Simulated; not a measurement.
# Cost against accuracy in the optics of Y2CF2 (model structure)

Settings are changed, step by step, from a base run on Y2CF2 (model structure). The cell was made here by substitution or stacking, whether or not such a phase is known. It was built so: All Cl replaced by F and Lu replaced by Y in the R-3m structure of Lu2CCl2.

Main program and level: unnamed code; DFT, PBE, plane-wave PAW, default files, scalar-relativistic, independent-particle optical response without local fields.

## Step 1: Starting point

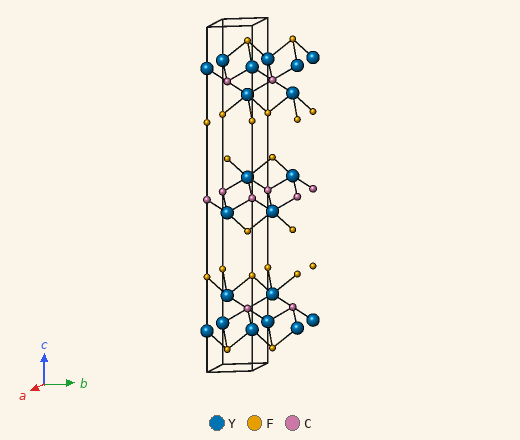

The starting structure, seen slightly off an axis (yttrium blue, fluorine orange, carbon pink). 1×2×1 cells are drawn. This picture shows the conventional cell, with its axes. Bonds to atoms that aren't drawn are left out. Some periodic images of atoms are drawn too.

## Step 2: Relaxation

The structure was built or cut out here, so it is relaxed before any spectrum is computed.

This step: DFT, PBE, plane-wave PAW, default files, scalar-relativistic, relaxation.

Contents of input.yaml:

```yaml
crystal:
  lattice:
    - [1.58609933, 0.91573487, 8.09459221]
    - [-1.58609933, 0.91573487, 8.09459221]
    - [0.0, -1.83146975, 8.09459221]
  atoms:
    - { symbol: "Y", position: [0.88025411, 0.88025411, 0.88025411] }
    - { symbol: "Y", position: [0.11974589, 0.11974589, 0.11974589] }
    - { symbol: F, position: [0.27620644, 0.27620644, 0.27620644] }
    - { symbol: F, position: [0.72379356, 0.72379356, 0.72379356] }
    - { symbol: C, position: [0.5, 0.5, 0.5] }
kpoints:
  mp_grid: { grid: [8, 8, 8] }
scf:
  occupations: { method: fermi_dirac, width: 0.05 }
hamiltonian:
  xc: pbe
  pseudopotentials: { kind: paw }
output:
  forces: true
  stress: true
relax:
  f_tol: 0.02
  max_steps: 50
  cell: {}
```

Command:

```sh
$ dft run input.yaml --threads 2 --pin off --max-ram 5120MiB --backend cpu --events-out ev --progress --plain --runs-dir out
```

Numbers of over 12 decimals in the logs are rounded to 6 here.

The log of the run:

```text
[...]
cell:  # Å, volume = 90.4311 Å³
    - [1.787114, 1.031791, 8.173773]
    - [-1.787114, 1.031791, 8.173773]
    - [0, -2.063581, 8.173773]
  atoms:
    - { symbol: Y, position: [0.889281, 0.889281, 0.889281] }
    - { symbol: Y, position: [0.110719, 0.110719, 0.110719] }
    - { symbol: F, position: [0.270406, 0.270406, 0.270406] }
    - { symbol: F, position: [0.729594, 0.729594, 0.729594] }
    - { symbol: C, position: [0.500000, 0.500000, 0.5] }
[key lines of the parts left out:]
SCF converged after 6 iterations
Free energy (F): -9571.449112 eV
Fermi energy:    8.194723 eV
P = ⅓ Tr σ = 0.0184 GPa (0.184 kbar)
```

The job ended after 72 s (2 threads of Arm Neoverse V1, shared host; peak memory 0.44 GiB).

Relaxation path:

```tsv
step	energy less that of the first step (eV)	largest force component (eV/Å)	pressure (GPa)	volume (Å³)
1	0.0000	11.0817	50.18	70.54
2	-3.6722	1.8645	21.22	76.09
3	-4.5066	1.0009	9.67	82.42
4	-4.7114	0.1894	1.62	85.55
5	-4.7286	0.0906	0.20	84.50
6	-4.7328	0.0308	-0.07	83.58
7	-4.7332	0.0070	-0.04	83.40
8*	-4.8853	0.0011	2.40	83.40
9	-4.9025	0.0025	0.56	85.97
10	-4.8993	0.0606	-0.13	87.66
11	-4.8989	0.0093	-0.02	88.03
12	-4.8987	0.0004	0.00	88.11
13*	-4.9132	0.0004	0.09	88.11
14	-4.9119	0.0071	0.03	89.06
15	-4.9108	0.0097	-0.01	89.58
16*	-4.9145	0.0097	0.01	89.58
17	-4.9138	0.0018	0.01	90.00
18	-4.9130	0.0041	0.01	90.43
19*	-4.9150	0.0041	0.02	90.43
```

Relaxation steps marked * repeat the geometry before them on a plane-wave basis chosen anew for their cell, so energy and pressure can jump there.

Forces are held to the 12 operations that the run works with; a distortion that breaks them can't arise in this run.

```tsv
cell as run	before	after	change
a (Å)	8.299	8.430	+1.6 %
b (Å)	8.299	8.430	+1.6 %
c (Å)	8.299	8.430	+1.6 %
α (°)	22.04	24.48	+11.1 %
β (°)	22.04	24.48	+11.1 %
γ (°)	22.04	24.48	+11.1 %
volume (Å³/atom)	14.11	18.09	+28.2 %
```

The atoms that moved most (Å, as changes of fractional coordinates times the final cell):

```tsv
atom	dx	dy	dz	length
Y1	0.000	0.000	0.221	0.221
Y2	0.000	0.000	-0.221	0.221
F4	0.000	0.000	0.142	0.142
F3	0.000	0.000	-0.142	0.142
```

The relaxed structure:

```xyz
5
Lattice="1.7871 1.0318 8.1738 -1.7871 1.0318 8.1738 0.0000 -2.0636 8.1738" Properties=species:S:1:pos:R:3 pbc="T T T"
Y     0.0000    0.0000   21.8063
Y     0.0000    0.0000    2.7150
F     0.0000    0.0000    6.6307
F     0.0000    0.0000   17.8906
C     0.0000    0.0000   12.2607
```

The relaxation ends with a largest force component of 0.0041 eV/Å and a pressure of 0.02 GPa.

## Step 3: Spectrum

The spectrum is a sum over vertical transitions between filled and empty bands at the fixed density, so many empty bands are needed.

This step: DFT, PBE, plane-wave PAW, default files, scalar-relativistic, independent-particle optical response without local fields.

Contents of input.yaml:

```yaml
crystal:
  lattice:
    - [1.7871138175, 1.0317906419, 8.1737734424]
    - [-1.7871138175, 1.0317906419, 8.1737734424]
    - [0.0, -2.0635812889, 8.1737734418]
  atoms:
    - { symbol: "Y", position: [0.8892809743, 0.8892809743, 0.8892809743] }
    - { symbol: "Y", position: [0.1107190257, 0.1107190257, 0.1107190257] }
    - { symbol: F, position: [0.2704059641, 0.2704059641, 0.2704059641] }
    - { symbol: F, position: [0.7295940359, 0.7295940359, 0.7295940359] }
    - { symbol: C, position: [0.5, 0.5, 0.5] }
kpoints:
  mp_grid: { grid: [7, 7, 7] }
scf:
  occupations: { method: fixed }
hamiltonian:
  xc: pbe
  pseudopotentials: { kind: paw }
output:
  optics:
    e_range: [0, 30]
    de: 0.05
    sigma: 0.2
    nscf_kmesh: { grid: [8, 8, 8] }
    bands: auto
```

The log of the run:

```text
[...]
Crystal: 5 atoms, lattice volume = 90.431 Å³
Basis set: ecut = 420 eV, 1761 PW (Γ), FFT grids on a1−a3, a2−a3, a3
Bands: 25, of which v1, the nominal top of the filled ones, is band 20 counted from 1 (19 counted from 0)
[...]
k-points: 44 of 343
[...]
SCF 1 converged in 10 iterations: F = -9571.447980 eV  dr2 = 7.47e-12
[...]
SCF converged after 10 iterations
Free energy (F): -9571.447980 eV
[...]
Fermi energy:    7.618929 eV
[...]
(head of the table of spectra)
# eps_inf(xx yy zz) = 7.927237 7.927237 5.225923
# eps_inf_bands = all
# eps_inf_summed_bands(xx yy zz) = 7.907511 7.907511 5.205994
# eps_inf_completed(xx yy zz) = 7.927237 7.927237 5.225923
# k_sum = mesh_cells
# eps2_relative_error = 0.0008
# eps_inf_relative_error = 0.0037
# f_sum_n_eff(xx yy zz) = 30.742195 30.742195 30.715859 of n_electrons = 40.000000
# f_sum_n_eff_momentum_only(xx yy zz) = 29.495695 29.495695 29.457141
# n_bands = 93
# n_bands_set_by = photon_energy
# valid_up_to_ev = 41.194736
# evaluated_top_ev = 87.050000
# all_electron_strengths = true
# band_completion = completed
# lanczos_steps = 6
# wanted_up_to_ev = 33.550000
# change_inside_cells = 0.0001 (estimated)
```

Elapsed: 3.9 min, on 2 threads; peak memory 1.5 GiB.

This step gave:

```
electronic dielectric constant ε∞, mean over x, y and z (by symmetry where fewer were run)                                                          : 7.027
absorption onset, first axis (α over 10⁴ cm⁻¹, or the direct gap if that lies higher)                                                               : 1.288 eV
main peak of Im epsilon, first axis                                                                                                                 : 1.515 eV
photocurrent from vertical transitions in a film 500 nm thick on a perfect mirror (two passes), AM1.5G, no front reflection, all carriers collected : 36.11 mA/cm²
least direct gap on the mesh                                                                                                                        : 1.288 eV
bands summed                                                                                                                                        : 93
spectra valid up to                                                                                                                                 : 41.19 eV
program's estimate of the k-sum error in Im epsilon                                                                                                 : 0.08 %
electrons in the f-sum                                                                                                                              : 30.74
```

The Im ε has structure finer than the step of the table below, so its rows give means over 1 eV, whole bins alone (the curve runs from 0 to 30 eV). Peaks (eV: height): E ∥ x or y 1.5: 9.25, 6.4: 6.15, 8.6: 4.06, 27.1: 2.60; E ∥ z 3.3: 4.85, 4.0: 4.88, 6.5: 5.30, 8.6: 8.52, 26.8: 2.88.

The Im ε by photon energy; means over each step:

```tsv
photon energy (eV)	E ∥ x or y	E ∥ z
1	2.24	0.00318
2	6.38	0.928
3	3.78	3.62
4	1.96	4.08
5	2.38	3.21
6	4.86	4.06
7	3.61	4.18
8	3.78	2.86
9	3.31	3.47
10	1.85	1.41
11	2.02	1.40
12	1.47	1.16
13	1.05	0.897
14	1.30	1.14
15	0.801	0.849
16	0.569	0.781
17	0.518	0.568
18	0.474	0.605
19	0.489	0.557
20	0.503	0.547
21	0.381	0.381
22	0.345	0.445
23	0.787	0.800
24	1.03	1.08
25	1.07	1.21
26	1.53	2.08
27	2.32	2.44
28	1.34	1.24
29	1.12	0.923
```

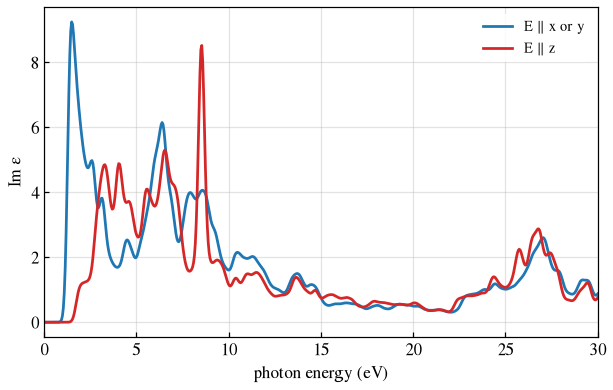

Im ε, plotted against photon energy.

## Step 4: Bands of the ground state alone

Transitions reach only as high as the empty bands summed, and the bands left out also lower the static response.

input.yaml, as its differences from that of step 3:

```diff
@@ -15,2 +15,3 @@
   occupations: { method: fixed }
+  n_extra_bands: 13
 hamiltonian:
@@ -24,2 +25,2 @@
     nscf_kmesh: { grid: [8, 8, 8] }
-    bands: auto
+    bands: scf
```

The log of the run:

```text
[...]
Crystal: 5 atoms, lattice volume = 90.431 Å³
Basis set: ecut = 420 eV, 1761 PW (Γ), FFT grids on a1−a3, a2−a3, a3
Bands: 33, of which v1, the nominal top of the filled ones, is band 20 counted from 1 (19 counted from 0)
[...]
k-points: 44 of 343
[...]
SCF 1 converged in 11 iterations: F = -9571.447980 eV  dr2 = 4.84e-13
[...]
SCF converged after 11 iterations
Free energy (F): -9571.447980 eV
[...]
Fermi energy:    7.618929 eV
[...]
(head of the table of spectra)
# eps_inf(xx yy zz) = 7.587373 7.587373 4.867203
# eps_inf_bands = summed_by_request
# eps_inf_summed_bands(xx yy zz) = 7.587373 7.587373 4.867203
# k_sum = mesh_cells
# eps2_relative_error = 0.0029
# eps_inf_relative_error = 0.0037
# f_sum_n_eff(xx yy zz) = 19.246071 19.246071 18.526254 of n_electrons = 40.000000
# f_sum_n_eff_momentum_only(xx yy zz) = 20.181064 20.181064 19.528533
# n_bands = 33
# valid_up_to_ev = 8.298134
# loss_band_truncation_warned_of = loss_summed_bands_xx loss_summed_bands_yy loss_summed_bands_zz
# evaluated_top_ev = 53.450000
# all_electron_strengths = true
```

Elapsed: 76 s, on 2 threads; peak memory 0.83 GiB.

Numbers from this step:

| Quantity | Value |
| --- | --- |
| electronic dielectric constant ε∞, mean over x, y and z (by symmetry where fewer were run) | 6.681 |
| bands summed | 33 |
| spectra valid up to | 8.298 eV |
| program's estimate of the k-sum error in Im epsilon | 0.29 % |
| electrons in the f-sum | 19.25 |

The runs together, line E ∥ x or y. Table of Im ε, E ∥ x or y by photon energy; read off at these points:

```tsv
photon energy (eV)	base run	bands of the ground state alone
0.0	0	0
1.5	9.25	9.25
2.0	5.97	5.97
4.0	1.69	1.69
6.0	5.02	5.01
6.4	6.15	6.14
8.0	3.96	3.96
8.6	4.06	-
10.0	1.60	-
12.0	1.49	-
14.0	1.29	-
16.0	0.564	-
18.0	0.516	-
20.0	0.496	-
22.0	0.308	-
24.0	0.998	-
26.0	1.47	-
27.0	2.60	-
28.0	1.46	-
30.0	0.875	-
```

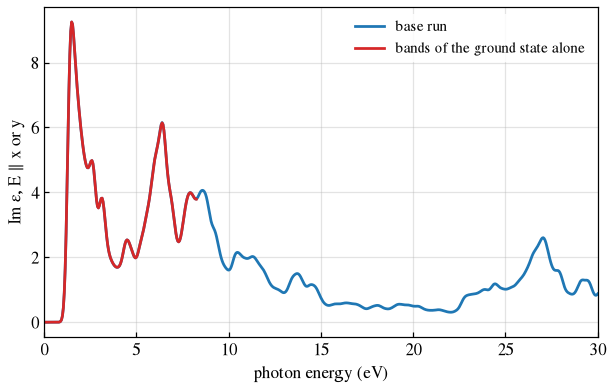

Im ε, E ∥ x or y against photon energy.

ε∞ goes from 7.03 to 6.68, the least direct gap stays at 1.29 eV, the onset stays at 1.29 eV and the main peak stays at 1.51 eV, in 32 % of the base run's time. This run lacks the estimate for the higher bands; the summed bands alone gave 7.01 in the other.

## Step 5: Denser mesh, 11×11×11

A change of the response mesh tests the sum over the zone.

input.yaml, as its differences from that of step 4:

```diff
@@ -15,3 +15,2 @@
   occupations: { method: fixed }
-  n_extra_bands: 13
 hamiltonian:
@@ -24,3 +23,3 @@
     sigma: 0.2
-    nscf_kmesh: { grid: [8, 8, 8] }
-    bands: scf
+    nscf_kmesh: { grid: [11, 11, 11] }
+    bands: auto
```

The log of the run:

```text
[...]
Crystal: 5 atoms, lattice volume = 90.431 Å³
Basis set: ecut = 420 eV, 1761 PW (Γ), FFT grids on a1−a3, a2−a3, a3
Bands: 25, of which v1, the nominal top of the filled ones, is band 20 counted from 1 (19 counted from 0)
[...]
k-points: 44 of 343
[...]
SCF 1 converged in 10 iterations: F = -9571.447980 eV  dr2 = 7.47e-12
[...]
SCF converged after 10 iterations
Free energy (F): -9571.447980 eV
[...]
Fermi energy:    7.618929 eV
[...]
(head of the table of spectra)
# eps_inf(xx yy zz) = 7.927098 7.927098 5.225918
# eps_inf_bands = all
# eps_inf_summed_bands(xx yy zz) = 7.907341 7.907341 5.205971
# eps_inf_completed(xx yy zz) = 7.927098 7.927098 5.225918
# k_sum = mesh_cells
# eps2_relative_error = 0.0016
# eps_inf_relative_error = 0.0037
# f_sum_n_eff(xx yy zz) = 30.738925 30.738925 30.713208 of n_electrons = 40.000000
# f_sum_n_eff_momentum_only(xx yy zz) = 29.495574 29.495574 29.456138
# n_bands = 93
# n_bands_set_by = photon_energy
# valid_up_to_ev = 41.190098
# evaluated_top_ev = 87.050000
# all_electron_strengths = true
# band_completion = completed
# lanczos_steps = 6
# wanted_up_to_ev = 33.550000
# change_inside_cells = 0.0001 (estimated)
```

The job ended after 4 min (2 threads; peak memory 2.6 GiB; 6.6 min of CPU time).

This step gave:

```
electronic dielectric constant ε∞, mean over x, y and z (by symmetry where fewer were run)                                                          : 7.027
absorption onset, first axis (α over 10⁴ cm⁻¹, or the direct gap if that lies higher)                                                               : 1.314 eV
photocurrent from vertical transitions in a film 500 nm thick on a perfect mirror (two passes), AM1.5G, no front reflection, all carriers collected : 35.56 mA/cm²
least direct gap on the mesh                                                                                                                        : 1.314 eV
bands summed                                                                                                                                        : 93
spectra valid up to                                                                                                                                 : 41.19 eV
program's estimate of the k-sum error in Im epsilon                                                                                                 : 0.16 %
electrons in the f-sum                                                                                                                              : 30.74
```

The Im ε, E ∥ x or y has structure finer than the step of the table below, so its rows give means over 1 eV, whole bins alone (the curve runs from 0 to 30 eV). Peaks (eV: height): base run 1.5: 9.25, 6.4: 6.15, 8.6: 4.06, 27.1: 2.60; denser mesh, 11×11×11 1.5: 9.23, 6.4: 6.15, 8.6: 4.06, 27.1: 2.60.

The runs together, line E ∥ x or y. The Im ε, E ∥ x or y by photon energy; means over each step:

```tsv
photon energy (eV)	base run	denser mesh, 11×11×11
1	2.24	2.23
2	6.38	6.39
3	3.78	3.78
4	1.96	1.96
5	2.38	2.38
6	4.86	4.86
7	3.61	3.61
8	3.78	3.78
9	3.31	3.31
10	1.85	1.85
11	2.02	2.02
12	1.47	1.47
13	1.05	1.05
14	1.30	1.30
15	0.801	0.801
16	0.569	0.569
17	0.518	0.518
18	0.474	0.473
19	0.489	0.489
20	0.503	0.503
21	0.381	0.381
22	0.345	0.345
23	0.787	0.788
24	1.03	1.03
25	1.07	1.07
26	1.53	1.53
27	2.32	2.32
28	1.34	1.34
29	1.12	1.12
```

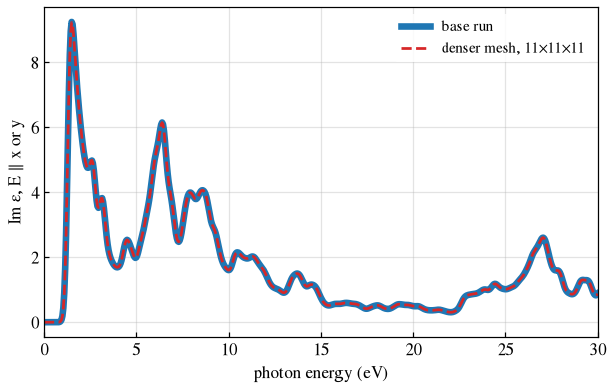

Im ε, E ∥ x or y, plotted against photon energy.

ε∞ stays at 7.03, the least direct gap goes from 1.29 to 1.31 eV, the onset goes from 1.29 to 1.31 eV and the main peak hardly moves (1.515 to 1.515 eV), at about the same cost.

## Step 6: Sum at the mesh points, 8×8×8

How good is the plain sum over mesh points?

input.yaml, as its differences from that of step 5:

```diff
@@ -23,3 +23,4 @@
     sigma: 0.2
-    nscf_kmesh: { grid: [11, 11, 11] }
+    nscf_kmesh: { grid: [8, 8, 8] }
+    kdotp_interpolation: "off"
     bands: auto
```

The log of the run:

```text
[...]
Crystal: 5 atoms, lattice volume = 90.431 Å³
Basis set: ecut = 420 eV, 1761 PW (Γ), FFT grids on a1−a3, a2−a3, a3
Bands: 25, of which v1, the nominal top of the filled ones, is band 20 counted from 1 (19 counted from 0)
[...]
k-points: 44 of 343
[...]
SCF 1 converged in 10 iterations: F = -9571.447980 eV  dr2 = 7.47e-12
[...]
SCF converged after 10 iterations
Free energy (F): -9571.447980 eV
[...]
Fermi energy:    7.618929 eV
[...]
(head of the table of spectra)
# eps_inf(xx yy zz) = 8.490432 8.490432 5.224860
# eps_inf_bands = all
# eps_inf_summed_bands(xx yy zz) = 8.470707 8.470707 5.204931
# eps_inf_completed(xx yy zz) = 8.490432 8.490432 5.224860
# k_sum = mesh_points (output.optics.kdotp_interpolation: off)
# eps_inf_relative_error = 0.0793
# f_sum_n_eff(xx yy zz) = 30.789101 30.789101 30.720602 of n_electrons = 40.000000
# f_sum_n_eff_momentum_only(xx yy zz) = 29.547681 29.547681 29.459352
# n_bands = 93
# n_bands_set_by = photon_energy
# valid_up_to_ev = 41.229843
# evaluated_top_ev = 87.000000
# all_electron_strengths = true
# band_completion = completed
# lanczos_steps = 6
# wanted_up_to_ev = 33.800000
```

Wall time 34 s (2 threads); peak memory 0.68 GiB.

Read-outs, printed or worked out from the files:

| Property | Result |
| --- | --- |
| electronic dielectric constant ε∞, mean over x, y and z (by symmetry where fewer were run) | 7.402 |
| least direct gap on the mesh | 1.288 eV |
| spectra valid up to | 41.23 eV |
| electrons in the f-sum | 30.79 |

The sum runs over mesh points 0.26 Å⁻¹ apart with no interpolation, so peaks are partly noise of the mesh and static values carry its error.

(Part 1 of 2 ends here.)

[Logs are printed without paths, hosts, clocks, repeated set-up lines and the standing remarks that a program may print on its own settings, such as how far it seeks lower states.]

[Hosts, paths, dates, database ids (printed as entryN), source tags and the programs' standing remarks are cut or masked in the printed files.]
